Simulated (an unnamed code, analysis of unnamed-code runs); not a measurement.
# Ba2ZnF6 (I4/mmm), nudged elastic band: V_F hop (2.9 Å) (q = +1)

How high is the barrier when F changes place in Ba2ZnF6 (I4/mmm)? The case: V_F hop (2.9 Å), charge +1, in a cell of 54 host atoms with 1 F taken out.

Program: the unnamed code. Level of theory: plane-wave PAW DFT, HSE06; nudged elastic band between two relaxed defect structures at fixed charge in a uniform background. Results are calculated unless marked as measured.

## 1. Starting point

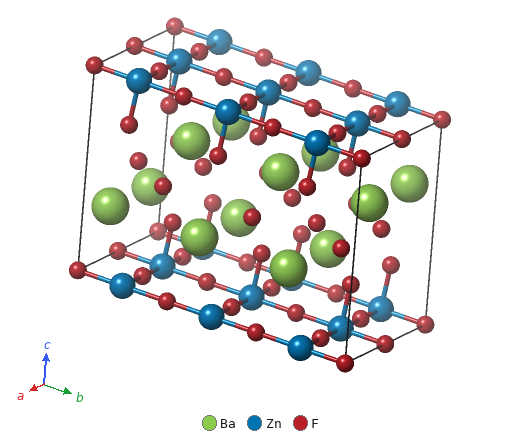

Start, viewed slightly off an axis; barium green, zinc blue, fluorine red. Some periodic images of atoms are drawn too.

The cell holds 53 atoms: 12 Ba, 6 Zn and 35 F. Its edges and angles: a = 8.214 Å, b = 12.321 Å, c = 8.445 Å, α = 104.1°, β = 104.1°, γ = 90.0°. It derives from Ba2ZnF6 (space group I4/mmm). Nearest the centre at fractional (0.250, 0.500, 0.500): F16 at 1.45 Å, Ba10 at 2.14 Å, Ba11 at 2.14 Å, F13 at 2.49 Å, F14 at 2.49 Å, F25 at 3.25 Å, F42 at 3.25 Å, F43 at 3.25 Å. The cell carries charge +1.

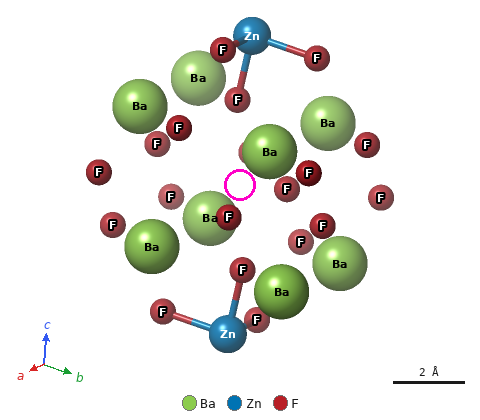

The atoms within 5 Å of the centre. A ring marks the middle of the ideal hop wherever no atom is near it.

The cell's shortest repeat is 8.2 Å.

## 2. Relaxation of the start point, charge +1

The ends come first: from an unrelaxed start the top is counted from too high an energy, and the barrier comes out too low. Small random displacements break the symmetry of the ideal sites, so that the defect can distort if it gains by it. The charge of +1 is set by the electron count, and a uniform background keeps the cell neutral.

Input file qp1.start/input.yaml:

```yaml
crystal:
  lattice:
    - [0.0, -8.21403543, 0.0]
    - [12.32105314, 0.0, 0.0]
    - [-2.05350886, 2.05350886, 7.92981948]
  atoms:
    - { symbol: Ba, position: [0.42442739, 0.28295159, 0.69770955] }
    - { symbol: Ba, position: [0.07557261, 0.05038174, 0.30229045] }
    - { symbol: Zn, position: [0.25, 0.16666667, 0.0] }
    - { symbol: F, position: [0.31114191, 0.20742794, 0.24456766] }
    - { symbol: F, position: [0.18885809, 0.12590539, 0.75543234] }
    - { symbol: F, position: [0.25, 0.0, 0.0] }
    - { symbol: F, position: [0.125, 0.25, 0.5] }
    - { symbol: F, position: [0.375, 0.08333333, 0.5] }
    - { symbol: F, position: [0.0, 0.16666667, 0.0] }
    - { symbol: Ba, position: [0.42442739, 0.61628492, 0.69770955] }
    - { symbol: Ba, position: [0.07557261, 0.38371508, 0.30229045] }
    - { symbol: Zn, position: [0.25, 0.5, 0.0] }
    - { symbol: F, position: [0.31114191, 0.54076128, 0.24456766] }
    - { symbol: F, position: [0.18885809, 0.45923872, 0.75543234] }
    - { symbol: F, position: [0.25, 0.33333333, 0.0] }
    - { symbol: F, position: [0.125, 0.58333333, 0.5] }
    - { symbol: F, position: [0.0, 0.5, 0.0] }
    - { symbol: Ba, position: [0.42442739, 0.94961826, 0.69770955] }
    - { symbol: Ba, position: [0.07557261, 0.71704841, 0.30229045] }
    - { symbol: Zn, position: [0.25, 0.83333333, 0.0] }
    - { symbol: F, position: [0.31114191, 0.87409461, 0.24456766] }
    - { symbol: F, position: [0.18885809, 0.79257206, 0.75543234] }
    - { symbol: F, position: [0.25, 0.66666667, 0.0] }
    - { symbol: F, position: [0.125, 0.91666667, 0.5] }
    - { symbol: F, position: [0.375, 0.75, 0.5] }
    - { symbol: F, position: [0.0, 0.83333333, 0.0] }
    - { symbol: Ba, position: [0.92442739, 0.28295159, 0.69770955] }
    - { symbol: Ba, position: [0.57557261, 0.05038174, 0.30229045] }
    - { symbol: Zn, position: [0.75, 0.16666667, 0.0] }
    - { symbol: F, position: [0.81114191, 0.20742794, 0.24456766] }
    - { symbol: F, position: [0.68885809, 0.12590539, 0.75543234] }
    - { symbol: F, position: [0.75, 0.0, 0.0] }
    - { symbol: F, position: [0.625, 0.25, 0.5] }
    - { symbol: F, position: [0.875, 0.08333333, 0.5] }
    - { symbol: F, position: [0.5, 0.16666667, 0.0] }
    - { symbol: Ba, position: [0.92442739, 0.61628492, 0.69770955] }
    - { symbol: Ba, position: [0.57557261, 0.38371508, 0.30229045] }
    - { symbol: Zn, position: [0.75, 0.5, 0.0] }
    - { symbol: F, position: [0.81114191, 0.54076128, 0.24456766] }
    - { symbol: F, position: [0.68885809, 0.45923872, 0.75543234] }
    - { symbol: F, position: [0.75, 0.33333333, 0.0] }
    - { symbol: F, position: [0.625, 0.58333333, 0.5] }
    - { symbol: F, position: [0.875, 0.41666667, 0.5] }
    - { symbol: F, position: [0.5, 0.5, 0.0] }
    - { symbol: Ba, position: [0.92442739, 0.94961826, 0.69770955] }
    - { symbol: Ba, position: [0.57557261, 0.71704841, 0.30229045] }
    - { symbol: Zn, position: [0.75, 0.83333333, 0.0] }
    - { symbol: F, position: [0.81114191, 0.87409461, 0.24456766] }
    - { symbol: F, position: [0.68885809, 0.79257206, 0.75543234] }
    - { symbol: F, position: [0.75, 0.66666667, 0.0] }
    - { symbol: F, position: [0.625, 0.91666667, 0.5] }
    - { symbol: F, position: [0.875, 0.75, 0.5] }
    - { symbol: F, position: [0.5, 0.83333333, 0.0] }
total_charge: 1
basis:
  ecutwfc: 420
  xc_grid: 2
hamiltonian:
  xc: hse06
kpoints:
  mp_grid: { grid: [1, 1, 1], shift: [0.25, 0.25, 0.25] }
scf:
  occupations: { method: fixed }
  max_iter: 150
output:
  forces: true
relax:
  f_tol: 0.02
  max_steps: 70
  random_displacement: { amplitude: 0.03, seed: 7149 }
```

The run is started by

```console
$ dft run input.yaml --threads 32 --pin off --max-ram 84787MiB --backend cuda --events-out ev --progress --plain --runs-dir out --max-vram 78GiB
```

The program printed:

```text
Warning: kpoints.mp_grid.shift: disabling space-group detection — at a shift other than 0 and half a step a hybrid functional's run that is held to the crystal's symmetry can end above its lowest stat [...]
[...]
exact exchange: scf.exx.singularity resolves to wigner_seitz, which cuts the screened interaction at the faces of the exchange supercell's Wigner-Seitz cell, so that each pair interacts once, at the s [...]
Engine: dft, aarch64-unknown-linux-gnu
[...]
Pseudopotential: Ba, paw, valence charge 10, recommended cutoff 420 eV (normal), Ba.paw
Pseudopotential: Zn, paw, valence charge 12, recommended cutoff 420 eV (normal), Zn.paw
Pseudopotential: F, paw, valence charge 7, recommended cutoff 420 eV (normal), F.paw
Functional definition: HSE06
[...]
Crystal: 53 atoms, lattice volume = 802.542 Å³
Basis set: ecut = 420 eV, 15695 PW (Γ), exchange–correlation on 120×180×120 points (8 copies of the dense FFT grid, shifted against one another)
[...]
SCF 1 converged in 9 iterations: F = -119687.779261 eV  dr2 = 5.47e-8
[...]
relax step   1: F+E_penalty+E_count = -119742.04507624 eV  Δ(F+E_penalty+E_count) = +0.000e0 eV  max|allowed force component| = 1.057e0 eV/Å  Δτ_max = 0.0000 Å  (21 SCF iters, accepted)
[...]
SCF 8 converged in 3 iterations: F = -119742.992232 eV  dr2 = 3.15e-7
[...]
SCF 10 converged in 11 iterations: F = -119743.122362 eV  dr2 = 1.82e-8
[...]
SCF 14 converged in 4 iterations: F = -119743.208207 eV  dr2 = 8.72e-9
[...]
SCF 22 converged in 7 iterations: F = -119743.231691 eV  dr2 = 2.69e-10
[...]
relax step   8: F+E_penalty+E_count = -119743.23169355 eV  Δ(F+E_penalty+E_count) = -2.516e-4 eV  max|allowed force component| = 8.186e-3 eV/Å  Δτ_max = 0.0224 Å  (15 SCF iters, accepted)
[...]
--- Relaxed structure (8 steps of the walk, 8 accepted, 0 SCFs on fresh bases) ---
[...]
```

It took 29 s on 1 × NVIDIA GB200 with 32 threads of Arm Neoverse V2, shared host; peak memory 2.3 GiB.

The steps of the relaxation:

| step | energy less that of the first step (eV) | largest force component (eV/Å) |
| --- | --- | --- |
| 1 | 0.0000 | 1.0568 |
| 2 | -0.6623 | 0.4545 |
| 3 | -0.9472 | 0.1954 |
| 4 | -1.0774 | 0.1449 |
| 5 | -1.1631 | 0.0424 |
| 6 | -1.1829 | 0.0294 |
| 7 | -1.1864 | 0.0083 |
| 8 | -1.1866 | 0.0082 |

The atoms that moved most (Å, from the sites as typed, ahead of the random displacement, the mean shift of all atoms taken out):

| atom | dx | dy | dz | length |
| --- | --- | --- | --- | --- |
| F17 | -0.023 | 0.007 | -0.514 | 0.515 |
| F14 | 0.056 | -0.489 | -0.020 | 0.493 |
| F40 | -0.022 | 0.451 | -0.003 | 0.451 |
| F4 | 0.425 | 0.019 | 0.007 | 0.426 |
| F6 | 0.047 | -0.302 | 0.295 | 0.425 |
| F32 | 0.008 | 0.398 | 0.013 | 0.398 |
| F15 | -0.014 | 0.173 | -0.347 | 0.388 |
| F13 | -0.273 | 0.229 | -0.099 | 0.370 |

Neighbours of F16 at the end:

| atom | distance (Å) |
| --- | --- |
| Ba10 | 2.585 |
| Ba11 | 2.612 |
| Ba36 | 2.620 |
| Ba19 | 2.646 |
| F14 | 2.762 |
| F13 | 2.798 |
| F39 | 2.880 |
| F25 | 2.891 |
| F43 | 2.919 |

This step gave:

| Property | Result |
| --- | --- |
| free energy | -119743.2317 eV |
| r.m.s. move of the farther half of the atoms | 0.1908 Å |
| largest move from the ideal geometry of this structure, a common shift of the far atoms taken out | 0.5279 Å |

The relaxation gained 1.187 eV and ended with a largest force component of 0.0082 eV/Å.

## 3. Relaxation of the end point, charge +1

The end point is relaxed in the same cell and settings, so that the two energies compare. Atoms more than 3.2 Å from the middle of the hop start where the first relaxation left them, the nearer ones on or close to their ideal places, with small random displacements.

Input file qp1.end/input.yaml:

```yaml
crystal:
  lattice:
    - [0.0, -8.21403543, 0.0]
    - [12.32105314, 0.0, 0.0]
    - [-2.05350886, 2.05350886, 7.92981948]
  atoms:
    - { symbol: Ba, position: [0.42136352, 0.27524231, 0.7092865] }
    - { symbol: Ba, position: [0.0742736, 0.04889143, 0.30109023] }
[... 1 atom line left out ...]
    - { symbol: F, position: [0.30633905, 0.24208568, 0.24311456] }
[... 2 atom lines left out ...]
    - { symbol: F, position: [0.13013891, 0.25559845, 0.50192821] }
[... 2 atom lines left out ...]
    - { symbol: Ba, position: [0.42442739, 0.61628492, 0.69770955] }
    - { symbol: Ba, position: [0.07557261, 0.38371508, 0.30229045] }
[... 1 atom line left out ...]
    - { symbol: F, position: [0.31114191, 0.54076128, 0.24456766] }
    - { symbol: F, position: [0.18885809, 0.45923872, 0.75543234] }
[... 1 atom line left out ...]
    - { symbol: F, position: [0.375, 0.416667, 0.5] }
[... 2 atom lines left out ...]
    - { symbol: Ba, position: [0.07647138, 0.71373661, 0.30070944] }
[... 5 atom lines left out ...]
    - { symbol: F, position: [0.37470312, 0.74678054, 0.49625013] }
[... 14 atom lines left out ...]
    - { symbol: F, position: [0.6312212, 0.45735995, 0.75274935] }
[... 1 atom line left out ...]
    - { symbol: F, position: [0.6097352, 0.57539311, 0.4931427] }
    - { symbol: F, position: [0.87136718, 0.41930537, 0.50595717] }
[... 9 atom lines left out ...]
    - { symbol: F, position: [0.49733, 0.80616993, -0.00086612] }
total_charge: 1
basis:
  ecutwfc: 420
  xc_grid: 2
hamiltonian:
  xc: hse06
kpoints:
  mp_grid: { grid: [1, 1, 1], shift: [0.25, 0.25, 0.25] }
scf:
  occupations: { method: fixed }
  max_iter: 150
output:
  forces: true
relax:
  f_tol: 0.02
  max_steps: 70
  random_displacement: { amplitude: 0.01, seed: 7149 }
```

The program printed:

```text
[...]
Crystal: 53 atoms, lattice volume = 802.542 Å³
[...]
SCF 1 converged in 9 iterations: F = -119687.479457 eV  dr2 = 9.04e-8
[...]
hybrid outer 1: dexx = +2.456e1 eV, tail = 2.19e-1 eV
[...]
relax step   2: F+E_penalty+E_count = -119742.61873012 eV  Δ(F+E_penalty+E_count) = -9.871e-1 eV  max|allowed force component| = 9.095e-1 eV/Å  Δτ_max = 0.1950 Å  (12 SCF iters, dr2 threshold 9.13e-5  [...]
[...]
SCF 12 converged in 2 iterations: F = -119743.151128 eV  dr2 = 3.94e-7
[...]
relax step   8: F+E_penalty+E_count = -119743.19370061 eV  Δ(F+E_penalty+E_count) = -3.376e-9 eV  max|allowed force component| = 1.404e-2 eV/Å  Δτ_max = 0.0000 Å  (4 SCF iters, accepted)
[...]
hybrid outer 3: dexx = +4.343e-9 eV, tail = 2.97e-9 eV, Δε = 7.02e-6 eV (about 9.01e-7 eV left of the loop's levels), ΔF = 4.33e-3 eV/Å (tail 2.10e-3)
[...]
SCF 32 converged in 2 iterations: F = -119743.194752 eV  dr2 = 1.03e-9
[...]
--- Relaxed structure (10 steps of the walk, 10 accepted, 0 SCFs on fresh bases) ---
[...]
```

It took 34 s on 1 × NVIDIA GB200 with 32 threads; peak memory 2.3 GiB.

The steps of the relaxation:

| step | energy less that of the first step (eV) | largest force component (eV/Å) |
| --- | --- | --- |
| 1 | 0.0000 | 1.2087 |
| 2 | -0.9871 | 0.9095 |
| 3 | -1.4209 | 0.3213 |
| 4 | -1.5195 | 0.0674 |
| 5 | -1.5495 | 0.0317 |
| 6 | -1.5504 | 0.1011 |
| 7 | -1.5621 | 0.0142 |
| 8 | -1.5621 | 0.0140 |
| 9 | -1.5628 | 0.0140 |
| 10 | -1.5632 | 0.0177 |

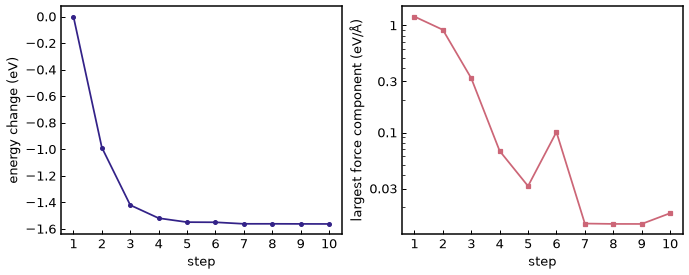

Energy and largest force along the relaxation.

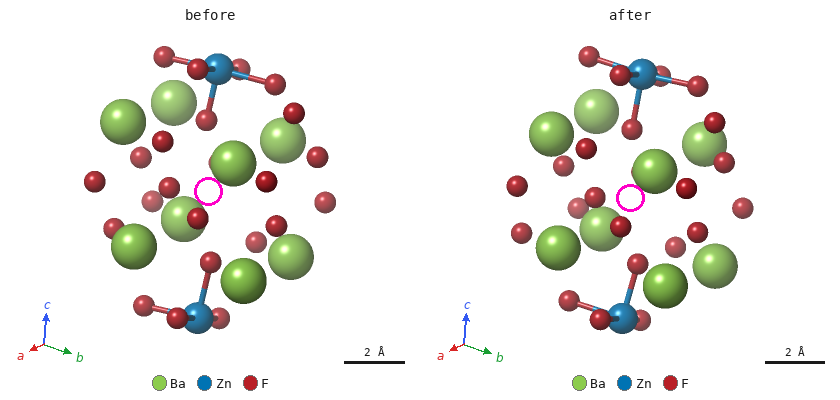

Before and after: the atoms that start within 5 Å of the centre. F6, which moves most, is ringed if it is among them. A ring with no atom in it marks the middle of the ideal hop.

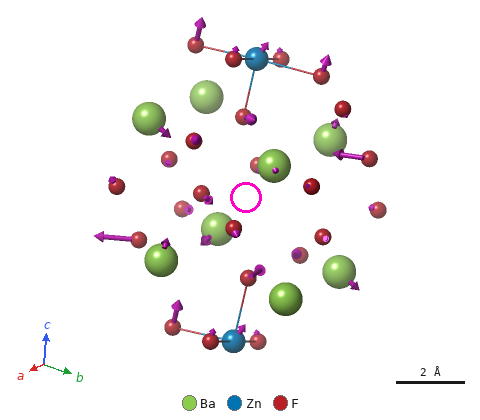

Displacements in the relaxation from the typed sites near the centre, exaggerated; the longest in the cell stands for 0.63 Å. A ring marks the middle of the ideal hop wherever no atom is near it.

The atoms that moved most (Å, from the sites as typed, ahead of the random displacement):

| atom | dx | dy | dz | length |
| --- | --- | --- | --- | --- |
| F6 | -0.095 | 0.094 | -0.612 | 0.627 |
| F4 | -0.521 | -0.183 | -0.082 | 0.558 |
| F13 | -0.026 | 0.512 | 0.019 | 0.513 |
| F22 | -0.492 | 0.035 | -0.101 | 0.503 |
| F5 | 0.311 | 0.270 | -0.050 | 0.415 |
| F15 | 0.044 | -0.121 | 0.391 | 0.411 |
| F35 | -0.165 | 0.010 | -0.327 | 0.367 |
| F14 | 0.240 | -0.257 | 0.088 | 0.363 |

Neighbours of F16 at the end:

| atom | distance (Å) |
| --- | --- |
| Ba11 | 2.583 |
| Ba37 | 2.593 |
| Ba10 | 2.618 |
| Ba1 | 2.655 |
| F13 | 2.739 |
| F14 | 2.781 |
| F40 | 2.872 |
| F7 | 2.876 |

Numbers from this step:

```yaml
free_energy: -119743.1948 eV
r_m_s_move_of_the_farther_half_of_the_atoms: 0.1894 Å
largest_move_from_the_ideal_geometry_of_this_structure_a_common_shift_of_the_far_atoms_taken_out: 0.5160 Å
```

The relaxation gained 1.563 eV and ended with a largest force component of 0.018 eV/Å. The end lies 0.037 eV above the start.

(Continued in part 2 of 2.)

[Logs are printed without paths, hosts, clocks, repeated set-up lines and the standing remarks that a program may print on its own settings, such as how far it seeks lower states.]

[Hosts, paths, dates, database ids (printed as entryN), source tags and the programs' standing remarks are cut or masked in the printed files.]
